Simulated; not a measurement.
**Charge state 0 of H_C in SiC (F-43m)**

One charge state (0) of a hydrogen on a lattice site in SiC (F-43m), run in a cell of 54 host atoms with 1 C taken out and 1 H put in.

Main program and level: unnamed code; plane-wave PAW DFT, r2SCAN; relaxation and single points of a defect supercell.

### 1. The structure

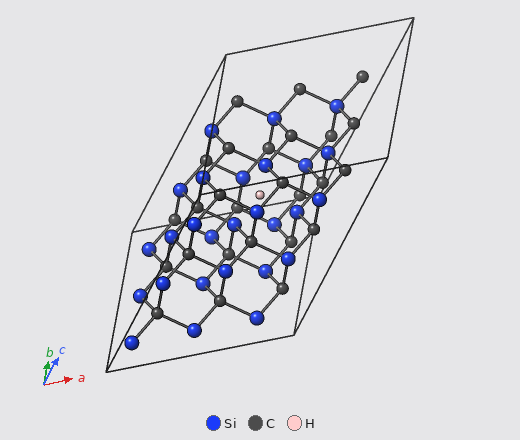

The cell as given, from a free direction (silicon blue, carbon dark grey, hydrogen pink).

The cell holds 54 atoms: 27 Si, 26 C and 1 H. Its edges and angles: a = 9.242 Å, b = 9.242 Å, c = 9.242 Å, α = 60.0°, β = 60.0°, γ = 60.0°. It derives from SiC (space group F-43m). Nearest the centre at fractional (0.417, 0.417, 0.417): H28 at 0.00 Å, Si29 at 1.89 Å, Si33 at 1.89 Å, Si45 at 1.89 Å, Si27 at 1.89 Å, C46 at 3.08 Å, C34 at 3.08 Å, C16 at 3.08 Å.

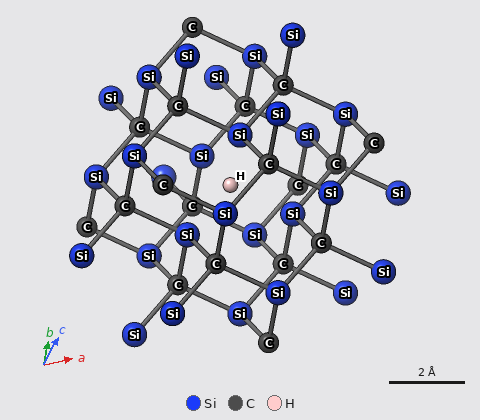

The atoms within 5 Å of the centre.

Screening for the image-charge correction: ε∞ = 7.06, ε0 = 10.43, computed on the host (DFPT, PBEsol, on the r2SCAN cell), and a cell off the functional's own equilibrium shifts the ionic part.

The cell's shortest repeat is 9.2 Å.

The run is spin-polarised, with the moment locked to 1 μB.

### 2. Relaxation, r2SCAN

Random displacements of about 0.05 Å break the site symmetry at the start, so that the relaxation can reach a distorted minimum if there is one. Forces are taken on a 2×2×2 shifted mesh. The electron count is odd, so at least one spin is unpaired; this run locks the moment at 1 μB.

File q0_M1.relax/input.yaml:

```yaml
crystal:
  lattice:
    - [0.0, 6.53488873, 6.53488873]
    - [6.53488873, 0.0, 6.53488873]
    - [6.53488873, 6.53488873, 0.0]
  atoms:
    - { symbol: Si, position: [0.0, 0.0, 0.0] }
    - { symbol: C, position: [0.08333333, 0.08333333, 0.08333333] }
    - { symbol: Si, position: [0.0, 0.0, 0.33333333] }
    - { symbol: C, position: [0.08333333, 0.08333333, 0.41666667] }
    - { symbol: Si, position: [0.0, 0.0, 0.66666667] }
    - { symbol: C, position: [0.08333333, 0.08333333, 0.75] }
    - { symbol: Si, position: [0.0, 0.33333333, 0.0] }
    - { symbol: C, position: [0.08333333, 0.41666667, 0.08333333] }
    - { symbol: Si, position: [0.0, 0.33333333, 0.33333333] }
    - { symbol: C, position: [0.08333333, 0.41666667, 0.41666667] }
    - { symbol: Si, position: [0.0, 0.33333333, 0.66666667] }
    - { symbol: C, position: [0.08333333, 0.41666667, 0.75] }
    - { symbol: Si, position: [0.0, 0.66666667, 0.0] }
    - { symbol: C, position: [0.08333333, 0.75, 0.08333333] }
    - { symbol: Si, position: [0.0, 0.66666667, 0.33333333] }
    - { symbol: C, position: [0.08333333, 0.75, 0.41666667] }
    - { symbol: Si, position: [0.0, 0.66666667, 0.66666667] }
    - { symbol: C, position: [0.08333333, 0.75, 0.75] }
    - { symbol: Si, position: [0.33333333, 0.0, 0.0] }
    - { symbol: C, position: [0.41666667, 0.08333333, 0.08333333] }
    - { symbol: Si, position: [0.33333333, 0.0, 0.33333333] }
    - { symbol: C, position: [0.41666667, 0.08333333, 0.41666667] }
    - { symbol: Si, position: [0.33333333, 0.0, 0.66666667] }
    - { symbol: C, position: [0.41666667, 0.08333333, 0.75] }
    - { symbol: Si, position: [0.33333333, 0.33333333, 0.0] }
    - { symbol: C, position: [0.41666667, 0.41666667, 0.08333333] }
    - { symbol: Si, position: [0.33333333, 0.33333333, 0.33333333] }
    - { symbol: H, position: [0.41666667, 0.41666667, 0.41666667] }
    - { symbol: Si, position: [0.33333333, 0.33333333, 0.66666667] }
    - { symbol: C, position: [0.41666667, 0.41666667, 0.75] }
    - { symbol: Si, position: [0.33333333, 0.66666667, 0.0] }
    - { symbol: C, position: [0.41666667, 0.75, 0.08333333] }
    - { symbol: Si, position: [0.33333333, 0.66666667, 0.33333333] }
    - { symbol: C, position: [0.41666667, 0.75, 0.41666667] }
    - { symbol: Si, position: [0.33333333, 0.66666667, 0.66666667] }
    - { symbol: C, position: [0.41666667, 0.75, 0.75] }
    - { symbol: Si, position: [0.66666667, 0.0, 0.0] }
    - { symbol: C, position: [0.75, 0.08333333, 0.08333333] }
    - { symbol: Si, position: [0.66666667, 0.0, 0.33333333] }
    - { symbol: C, position: [0.75, 0.08333333, 0.41666667] }
    - { symbol: Si, position: [0.66666667, 0.0, 0.66666667] }
    - { symbol: C, position: [0.75, 0.08333333, 0.75] }
    - { symbol: Si, position: [0.66666667, 0.33333333, 0.0] }
    - { symbol: C, position: [0.75, 0.41666667, 0.08333333] }
    - { symbol: Si, position: [0.66666667, 0.33333333, 0.33333333] }
    - { symbol: C, position: [0.75, 0.41666667, 0.41666667] }
    - { symbol: Si, position: [0.66666667, 0.33333333, 0.66666667] }
    - { symbol: C, position: [0.75, 0.41666667, 0.75] }
    - { symbol: Si, position: [0.66666667, 0.66666667, 0.0] }
    - { symbol: C, position: [0.75, 0.75, 0.08333333] }
    - { symbol: Si, position: [0.66666667, 0.66666667, 0.33333333] }
    - { symbol: C, position: [0.75, 0.75, 0.41666667] }
    - { symbol: Si, position: [0.66666667, 0.66666667, 0.66666667] }
    - { symbol: C, position: [0.75, 0.75, 0.75] }
  host:
    repeats: [3, 3, 3]
    atoms:
      - { symbol: Si, position: [0.0, 0.0, 0.0] }
      - { symbol: C, position: [0.25, 0.25, 0.25] }
basis:
  ecutwfc: 500
  xc_grid: 2
hamiltonian:
  xc: r2scan
  pseudopotentials: { kind: paw, paw: { folder: soft_1 } }
kpoints:
  mp_grid: { grid: [2, 2, 2], shift: [0.5, 0.5, 0.5] }
magnetization:
  spin_polarized: true
  initial_magnetization: 1
  spin_locking: { lock_magnetization: hard }
scf:
  occupations: { method: fixed }
  max_iter: 100
output:
  forces: true
  charged_corrections:
    epsilon: 7.06
    static_epsilon: 10.43
    defect_position: [0.416667, 0.416667, 0.416667]
relax:
  f_tol: 0.02
  max_steps: 80
  random_displacement: { amplitude: 0.05, seed: 8310 }
checkpoint:
  write: "../q0_M1.relax.run"
  compress: false
  write_wavefunctions: true
  write_every: 100000
```

Run with:

```
> dft run input.yaml --threads 4 --pin off --max-ram 7536MiB --backend cpu --events-out ev --progress --plain --runs-dir out
```

Numbers of over 12 decimals in the logs are rounded to 6 here.

What it wrote:

```text
[... repeated set-up lines and file paths are left out, and long positions are rounded to six places ...]
Warning: This run holds its total moment fixed (magnetization.spin_locking.lock_magnetization: hard) and mixes its density by anderson or broyden (scf.mixing.algorithm, typed or taken by auto). [...]
Engine: dft, x86_64-unknown-linux-gnu
Pseudopotentials: kind: paw
Pseudopotential: Si, paw, valence charge 4, recommended cutoff 500 eV (meta_gga), soft_1/Si.paw
Pseudopotential: C, paw, valence charge 4, recommended cutoff 500 eV (meta_gga), soft_1/C.paw
Pseudopotential: H, paw, valence charge 1, recommended cutoff 500 eV (meta_gga), soft_1/H.paw
Functional definition: r2SCAN
  parameter k0 = 0.174
  parameter k1 = 0.065
  parameter a1 = 4.9479
  exchange = r2scan_x(k0 = k0, k1 = k1, a1 = a1)
  correlation = r2scan_c
Crystal: 54 atoms, lattice volume = 558.142 Å³
Basis set: ecut = 500 eV, 14163 PW (Γ), exchange–correlation on 144×144×144 points (8 copies of the dense FFT grid, shifted against one another)
Bands: 161, of which v1, the nominal top of the filled ones, is band 107 counted from 1 (106 counted from 0)
Symmetry: 1 space group operations
k-points: 4 of 8 (time reversal used)
Non-local potential: Si, projectors of the file, l = 0: 2, l = 1: 2, l = 2: 1
Non-local potential: C, projectors of the file, l = 0: 2, l = 1: 2, l = 2: 1
Non-local potential: H, projectors of the file, l = 0: 2, l = 1: 1
PAW form: soft (Blöchl's): semilocal exchange-correlation on the pseudo side does not see the compensation charge
PAW frozen core: Si, regenerated for the run's functional (the file was generated under x = pbe(κ = 0.804, μ = 0.219515), c = pbe(β = 0.066725))
PAW frozen core: C, regenerated for the run's functional (the file was generated under x = pbe(κ = 0.804, μ = 0.219515), c = pbe(β = 0.066725))
PAW one-centre angular grid: Si, 302 points (default); XC on 160 Gauss nodes
PAW one-centre angular grid: C, 302 points (default); XC on 219 of its mesh's 2255 points in the sphere
PAW one-centre angular grid: H, 302 points (default); XC on 160 Gauss nodes
Initial density: superposition of atomic densities (chi_scale 0.1, normalization cell)
Starting moments: Σ|m| = 1 μB on 54 of 54 sites
Initial wavefunctions: pseudopotential atomic-orbital guess
Functional: x = r2scan, c = r2scan; τ floored in thin density (d = 2e-4 eV/Å³)
SCF iter   1: F=—  HF=-23858.628455 eV  |F-HF|=—  |Δ(HF+E_count)|=         —  Δρ=7.17e-2 (↑7.08e-2 ↓7.17e-2)  dr2=1.43e2  dr2_τ=3.67e0  dr2_m=2.03e-2  M=1.000 μB ∫|m|=1.000 μB  β_m=1.20  ethr=3.10e-3  ⟨swp⟩=5.0  Hψ=4495  notcnv=0  defer=412
preconditioner: auto → Resta (q_TF=auto, 2.324 Å⁻¹)  ε∞=3.9  [insulator: Δε(μ)=0.025 eV  Ē_g=13.573 eV  n_scr=112 (ndim 8)  ℏωp=22.9 eV  f_vac=0.000  ε∞_Penn≈3.9]
spin=Collinear: Resta preconditioning applied to the charge; magnetization (m = ρ↑ − ρ↓) channel mixes plain (no charge-response kernel on spin).
SCF iter   2: F=—  HF=-23830.587713 eV  |F-HF|=—  |Δ(HF+E_count)|=    2.80e1  Δρ=4.13e-2 (↑4.13e-2 ↓4.11e-2)  dr2=4.59e1  dr2_τ=1.92e-1  dr2_m=4.06e-3  M=1.000 μB ∫|m|=1.053 μB  β_m=1.20  ethr=3.10e-3  ⟨swp⟩=3.0  Hψ=2261  notcnv=0  defer=415  κ⁻¹=1.0e0(r=1)
SCF iter   3: F=—  HF=-23821.924105 eV  |F-HF|=—  |Δ(HF+E_count)|=    8.66e0  Δρ=1.57e-2 (↑1.57e-2 ↓1.57e-2)  dr2=3.91e0  dr2_τ=1.70e-2  dr2_m=8.23e-4  M=1.000 μB ∫|m|=1.231 μB  β_m=1.20  ethr=3.10e-3  ⟨swp⟩=3.0  Hψ=2264  notcnv=0  defer=415  κ⁻¹=6.0e-2(r=2)
SCF iter   4: F=—  HF=-23822.293392 eV  |F-HF|=—  |Δ(HF+E_count)|=   3.69e-1  Δρ=1.04e-2 (↑1.04e-2 ↓1.04e-2)  dr2=1.42e0  dr2_τ=7.24e-3  dr2_m=8.56e-4  M=1.000 μB ∫|m|=1.327 μB  β_m=1.20  ethr=1.83e-3  ⟨swp⟩=3.0  Hψ=1966  notcnv=0  defer=416  κ⁻¹=3.8e-3(r=3)
SCF iter   5: F=—  HF=-23822.550100 eV  |F-HF|=—  |Δ(HF+E_count)|=   2.57e-1  Δρ=1.40e-3 (↑1.40e-3 ↓1.26e-3)  dr2=4.05e-2  dr2_τ=3.72e-4  dr2_m=5.09e-4  M=1.000 μB ∫|m|=1.584 μB  β_m=1.20  ethr=6.68e-4  ⟨swp⟩=3.0  Hψ=1583  notcnv=0  defer=420  κ⁻¹=8.9e-5(r=4)
SCF iter   6: F=—  HF=-23822.553522 eV  |F-HF|=—  |Δ(HF+E_count)|=   3.42e-3  Δρ=7.95e-4 (↑7.95e-4 ↓7.49e-4)  dr2=1.24e-2  dr2_τ=6.96e-5  dr2_m=1.35e-4  M=1.000 μB ∫|m|=1.617 μB  β_m=1.20  ethr=1.90e-5  ⟨swp⟩=3.0  Hψ=1806  notcnv=0  defer=420  κ⁻¹=6.9e-5(r=5)
SCF iter   7: F=—  HF=-23822.557952 eV  |F-HF|=—  |Δ(HF+E_count)|=   4.43e-3  Δρ=3.97e-4 (↑3.97e-4 ↓3.84e-4)  dr2=2.11e-3  dr2_τ=1.04e-5  dr2_m=4.33e-5  M=1.000 μB ∫|m|=1.680 μB  β_m=1.20  ethr=5.81e-6  ⟨swp⟩=3.1  Hψ=1775  notcnv=0  defer=420  κ⁻¹=6.8e-6(r=6)
SCF iter   8: F=—  HF=-23822.558792 eV  |F-HF|=—  |Δ(HF+E_count)|=   8.40e-4  Δρ=2.11e-4 (↑2.11e-4 ↓2.03e-4)  dr2=6.96e-4  dr2_τ=2.57e-6  dr2_m=2.01e-5  M=1.000 μB ∫|m|=1.713 μB  β_m=1.20  ethr=9.91e-7  ⟨swp⟩=3.0  Hψ=2070  notcnv=0  defer=420  κ⁻¹=3.2e-6(r=7)
SCF iter   9: F=—  HF=-23822.559349 eV  |F-HF|=—  |Δ(HF+E_count)|=   5.56e-4  Δρ=6.89e-5 (↑6.89e-5 ↓5.85e-5)  dr2=6.47e-5  dr2_τ=3.18e-7  dr2_m=4.43e-6  M=1.000 μB ∫|m|=1.752 μB  β_m=1.20  ethr=3.27e-7  ⟨swp⟩=3.0  Hψ=2483  notcnv=0  defer=420  κ⁻¹=4.2e-7(r=8)
SCF iter  10: F=—  HF=-23822.559401 eV  |F-HF|=—  |Δ(HF+E_count)|=   5.21e-5  Δρ=4.14e-5 (↑4.14e-5 ↓3.80e-5)  dr2=2.50e-5  dr2_τ=8.95e-8  dr2_m=9.28e-7  M=1.000 μB ∫|m|=1.758 μB  β_m=1.20  ethr=3.04e-8  ⟨swp⟩=3.0  Hψ=2402  notcnv=0  defer=420  κ⁻¹=2.8e-7(r=8)
SCF iter  11: F=—  HF=-23822.559420 eV  |F-HF|=—  |Δ(HF+E_count)|=   1.90e-5  Δρ=2.13e-5 (↑2.13e-5 ↓2.03e-5)  dr2=6.45e-6  dr2_τ=2.26e-8  dr2_m=3.21e-7  M=1.000 μB ∫|m|=1.761 μB  β_m=1.20  ethr=4.69e-9  ⟨swp⟩=5.1  Hψ=4402  notcnv=0  κ⁻¹=1.0e-6(r=8)
SCF iter  12: F=—  HF=-23822.559428 eV  |F-HF|=—  |Δ(HF+E_count)|=   8.16e-6  Δρ=9.04e-6 (↑9.04e-6 ↓8.40e-6)  dr2=1.14e-6  dr2_τ=5.70e-9  dr2_m=8.00e-8  M=1.000 μB ∫|m|=1.765 μB  β_m=1.20  ethr=3.03e-9  ⟨swp⟩=5.0  Hψ=4318  notcnv=0  κ⁻¹=4.2e-7(r=8)
SCF iter  13: F=-23822.559429 eV  HF=-23822.559429 eV  |F-HF|=5.43e-8  |Δ(HF+E_count)|=   1.44e-6  Δρ=4.38e-6 (↑4.38e-6 ↓4.10e-6)  dr2=2.77e-7  dr2_τ=1.33e-9  dr2_m=2.24e-8  M=1.000 μB ∫|m|=1.767 μB  ethr=5.35e-10  ⟨swp⟩=4.0  Hψ=3654  notcnv=0
SCF 1 converged in 13 iterations: F = -23822.559429 eV  dr2 = 2.77e-7
  greatest PAW one-centre occupation: 0.669 electrons in one spin orbital (limit 2), on the C atom at site 25 (counted from 0), in its partial waves of l = 0
relax step   1: F+E_penalty+E_count = -23822.55942924 eV  Δ(F+E_penalty+E_count) = +0.000e0 eV  max|allowed force component| = 1.893e0 eV/Å  Δτ_max = 0.0000 Å  (13 SCF iters, dr2 threshold 1.00e-5 eV, accepted)
[... the SCF cycles and remarks between the steps are left out from here to the last step ...]
[...]
relax step  11: F+E_penalty+E_count = -23825.21646560 eV  Δ(F+E_penalty+E_count) = -2.465e-4 eV  max|allowed force component| = 1.316e-1 eV/Å  Δτ_max = 0.0473 Å  (8 SCF iters, dr2 threshold 9.27e-7 eV, accepted)
relax step  12: F+E_penalty+E_count = -23825.22091617 eV  Δ(F+E_penalty+E_count) = -4.451e-3 eV  max|allowed force component| = 3.008e-2 eV/Å  Δτ_max = 0.0154 Å  (8 SCF iters, dr2 threshold 1.08e-6 eV, accepted)
SCF iter   1: F=—  HF=-23825.221413 eV  |F-HF|=—  |Δ(HF+E_count)|=         —  Δρ=1.71e-4 (↑1.60e-4 ↓1.71e-4)  dr2=6.78e-4  dr2_τ=6.83e-5  dr2_m=1.51e-6  M=1.000 μB ∫|m|=1.117 μB  β_m=1.20  ethr=2.71e-6  ⟨swp⟩=5.0  Hψ=2561  notcnv=0  defer=420
SCF iter   2: F=—  HF=-23825.221410 eV  |F-HF|=—  |Δ(HF+E_count)|=   2.60e-6  Δρ=1.20e-4 (↑1.19e-4 ↓1.20e-4)  dr2=3.08e-4  dr2_τ=6.04e-7  dr2_m=1.29e-7  M=1.000 μB ∫|m|=1.118 μB  β_m=1.20  ethr=3.18e-7  ⟨swp⟩=2.0  Hψ=1996  notcnv=0  defer=420  κ⁻¹=1.0e0(r=1)
SCF iter   3: F=—  HF=-23825.221369 eV  |F-HF|=—  |Δ(HF+E_count)|=   4.09e-5  Δρ=5.43e-5 (↑5.43e-5 ↓5.39e-5)  dr2=4.87e-5  dr2_τ=1.49e-7  dr2_m=4.91e-8  M=1.000 μB ∫|m|=1.118 μB  β_m=1.20  ethr=1.45e-7  ⟨swp⟩=2.0  Hψ=1549  notcnv=0  defer=385  κ⁻¹=1.6e-1(r=2)
SCF iter   4: F=—  HF=-23825.221145 eV  |F-HF|=—  |Δ(HF+E_count)|=   2.25e-4  Δρ=2.02e-5 (↑2.01e-5 ↓2.02e-5)  dr2=8.12e-6  dr2_τ=1.67e-8  dr2_m=1.40e-8  M=1.000 μB ∫|m|=1.118 μB  β_m=1.20  ethr=2.29e-8  ⟨swp⟩=2.0  Hψ=1549  notcnv=0  defer=384  κ⁻¹=6.0e-3(r=3)
SCF iter   5: F=—  HF=-23825.221145 eV  |F-HF|=—  |Δ(HF+E_count)|=   2.32e-7  Δρ=5.21e-6 (↑4.95e-6 ↓5.21e-6)  dr2=4.14e-7  dr2_τ=2.57e-9  dr2_m=1.47e-8  M=1.000 μB ∫|m|=1.118 μB  β_m=1.20  ethr=3.81e-9  ⟨swp⟩=2.0  Hψ=1549  notcnv=0  defer=384  κ⁻¹=5.2e-4(r=4)
SCF iter   6: F=—  HF=-23825.221145 eV  |F-HF|=—  |Δ(HF+E_count)|=   1.68e-7  Δρ=3.12e-6 (↑2.89e-6 ↓3.12e-6)  dr2=1.46e-7  dr2_τ=9.23e-10  dr2_m=1.34e-9  M=1.000 μB ∫|m|=1.118 μB  β_m=1.20  ethr=4.69e-11  ⟨swp⟩=5.0  Hψ=4288  notcnv=0  κ⁻¹=2.8e-4(r=5)
SCF iter   7: F=—  HF=-23825.221145 eV  |F-HF|=—  |Δ(HF+E_count)|=   4.50e-8  Δρ=1.25e-6 (↑1.25e-6 ↓1.10e-6)  dr2=1.86e-8  dr2_τ=1.76e-10  dr2_m=8.05e-10  M=1.000 μB ∫|m|=1.118 μB  β_m=1.20  ethr=4.69e-11  ⟨swp⟩=4.0  Hψ=3668  notcnv=0  κ⁻¹=5.0e-5(r=6)
SCF iter   8: F=-23825.221145 eV  HF=-23825.221145 eV  |F-HF|=2.72e-9  |Δ(HF+E_count)|=   1.64e-8  Δρ=5.84e-7 (↑5.84e-7 ↓5.84e-7)  dr2=4.96e-9  dr2_τ=4.40e-11  dr2_m=4.53e-11  M=1.000 μB ∫|m|=1.118 μB  ethr=8.75e-12  ⟨swp⟩=4.0  Hψ=2903  notcnv=0
SCF 13 converged in 8 iterations: F = -23825.221145 eV  dr2 = 4.96e-9
relax step  13: F+E_penalty+E_count = -23825.22114504 eV  Δ(F+E_penalty+E_count) = -2.289e-4 eV  max|allowed force component| = 1.716e-2 eV/Å  Δτ_max = 0.0106 Å  (8 SCF iters, accepted)
NSCF: frozen V_eff on 4 k-points
the band table was solved once a step of the walk had ended and its energy, with any forces and stress, was formed, with the checks that follow a solve (7572 applications of the Hamiltonian). They found nothing against the state; [...]
iter 1 solved again at ethr=2.33e-12 eV; its pass at ethr=3.10e-3 eV (dr2=4.97e-9 eV) is discarded
SCF iter   1: F=—  HF=-23825.221145 eV  |F-HF|=—  |Δ(HF+E_count)|=         —  Δρ=5.84e-7 (↑5.84e-7 ↓5.84e-7)  dr2=4.95e-9  dr2_τ=4.39e-11  dr2_m=4.61e-11  M=1.000 μB ∫|m|=1.118 μB  β_m=1.20  ethr=2.33e-12  ⟨swp⟩=2.1  Hψ=4453  notcnv=0
SCF iter   2: F=-23825.221145 eV  HF=-23825.221145 eV  |F-HF|=1.77e-9  |Δ(HF+E_count)|=   1.66e-9  Δρ=4.34e-7 (↑4.34e-7 ↓4.27e-7)  dr2=2.70e-9  dr2_τ=2.01e-11  dr2_m=3.19e-12  M=1.000 μB ∫|m|=1.118 μB  ethr=2.32e-12  ⟨swp⟩=2.5  Hψ=2140  notcnv=0
SCF 14 converged in 2 iterations: F = -23825.221145 eV  dr2 = 2.70e-9
NSCF: frozen V_eff on 4 k-points
the band table was solved once a step of the walk had ended and its energy, with any forces and stress, was formed, with the checks that follow a solve (4817 applications of the Hamiltonian). They found nothing against the state; [...]
SCF converged after 2 iterations
Stability not checked: this state was not tested for a lower state beside it, because the mixer in use, unlike msr1, does not test its closes by its own steps (another_mixer; see scf.mixing.algorithm and scf.lower_state_search)
Magnetization: 1.0000 μB (107.0000 up, 106.0000 down)
Absolute magnetization: 1.1204 μB (∫|ρ↑−ρ↓|, with the PAW one-centre terms)
Spin contamination: 0.0090 ħ² per cell (⟨S²⟩ above its minimum at these occupations)
Per-site moments (μB) at R_I (Å): [(0.000135785, 0.777880), (0.000235149, 0.774884), (0.003356, 0.771824), [... 51 left out ...]
Free energy (F): -23825.221145 eV
Harris-Foulkes:  -23825.221145 eV  (|F-HF|=1.77e-9)
Internal energy: -23825.221145 eV  (E = F + TS)
E sigma→0 (E₀):  -23825.221145 eV
Fermi energy:    11.008397 (↑ 11.008397, ↓ 9.802053) eV
--- Per-component energies (eV) ---
  E_band       = 660.540609
  E_kinetic    = 3533.592888
  E_local      = -2581.939359  (includes V_loc(G=0)·N_el)
  E_nonlocal   = 1166.577176
  E_hartree    = 884.924855
  E_xc         = -2699.058040
  E_vxc        = -3126.839845  (∫ρ·V_xc dr)
  E_paw        = -16636.666248  (= ΣΔE_a)
  E_vpaw       = -245.995368  (= ΣTr[D̂ρ^β])
  E_aug_tail   = 0.000312  (compensation charges beyond the density's cutoff)
  E_vtau       = 145.295166  (kinetic-family band-sum trace: ∫τ·v_τ [+ j·A + Jᵃ·Aᵃ] dr)
  E_ewald      = -7489.944914
  E_core_change = -2.707815  (= ΣΔE_core)
  E_smearing   = -0.000000  (= −TS)
  E_closure    = -0.000000  (closes the sum)
  Σ components = -23825.221145   (vs F -23825.221145, Δ=0.00e0)
--- Forces (eV/Å), atoms counted from 1 ---
  atom   1  Si     0.00243159    -0.00086713    -0.00286947
  atom   2  C      0.00005748     0.00126575    -0.00106769
  [... 9 atoms left out ...]
  atom  12  C      0.00600396    -0.00004243    -0.00728956
  [... 3 atoms left out ...]
  atom  16  C      0.00348555    -0.00734799     0.00339971
  [... 10 atoms left out ...]
  atom  27  Si    -0.00755396    -0.01271525    -0.01224855
  atom  28  H     -0.01724430     0.00142481     0.00718356
  atom  29  Si     0.01540432     0.00474218     0.00495512
  atom  30  C      0.00506892     0.00826104    -0.00123021
  [... 2 atoms left out ...]
  atom  33  Si     0.00251678     0.00135826     0.00491699
  atom  34  C      0.00159767    -0.00182856     0.00612108
  [... 10 atoms left out ...]
  atom  45  Si    -0.00092473     0.00984013     0.00581482
  atom  46  C     -0.00229051     0.00321678     0.00559787
  [... 8 atoms left out ...]
  max |Σ_I F_I| component: 4.48e-3 eV/Å
--- Band table (eV; the first three rows and the last of 8) ---
  k-point 0 ↑: bands = ["-6.7802", "-5.6941", "-5.0443", "-5.0232", [... 153 left out ...] "17.7913", "17.8628", "18.0450", "18.2432"]
  k-point 1 ↑: bands = ["-6.4115", "-6.0575", "-5.6788", "-5.3663", [... 153 left out ...] "17.7851", "17.8446", "17.9501", "17.9931"]
  [... further k-points left out ...]
--- Relaxed structure (13 steps of the walk, 13 accepted, 0 SCFs on fresh bases) ---
  F+E_penalty+E_count = -23825.22114504 eV   max|allowed force component| = 1.716e-2 eV/Å
  atoms:
    - { symbol: Si, position: [-0.001041, 0.000911, 0.000975] }
    - { symbol: C, position: [0.083412, 0.083633, 0.083704] }
    [... 9 atoms left out ...]
    - { symbol: C, position: [0.078200, 0.422121, 0.750959] }
    [... 3 atoms left out ...]
    - { symbol: C, position: [0.078174, 0.750909, 0.422218] }
    [... 10 atoms left out ...]
    - { symbol: Si, position: [0.332394, 0.326855, 0.326951] }
    - { symbol: H, position: [0.490426, 0.342420, 0.342725] }
    - { symbol: Si, position: [0.326410, 0.356116, 0.657249] }
    - { symbol: C, position: [0.414836, 0.421954, 0.751089] }
    [... 2 atoms left out ...]
    - { symbol: Si, position: [0.326387, 0.657236, 0.356271] }
    - { symbol: C, position: [0.414835, 0.751079, 0.422042] }
    [... 10 atoms left out ...]
    - { symbol: Si, position: [0.679855, 0.326971, 0.326977] }
    - { symbol: C, position: [0.749344, 0.417065, 0.417138] }
    [... 8 atoms left out ...]
```

It took 8.2 min on 4 threads of Intel Xeon Platinum 8259CL at 2.50GHz (Skylake/Cascade Lake), shared host; peak memory 3.3 GiB; 32 min of CPU time.

(Part 1 of 2 ends here.)

[Logs are printed without paths, hosts, clocks, repeated set-up lines and the standing remarks that a program may print on its own settings, such as how far it seeks lower states.]

[Hosts, paths, dates, database ids (printed as entryN), source tags and the programs' standing remarks are cut or masked in the printed files.]

[A defect's name tells the site on which it was built; relaxed atoms can leave that site.]

[For some hosts the program warned that the k-mesh of the response run may be too coarse for force constants and the static dielectric constant; such warnings are not shown here.]
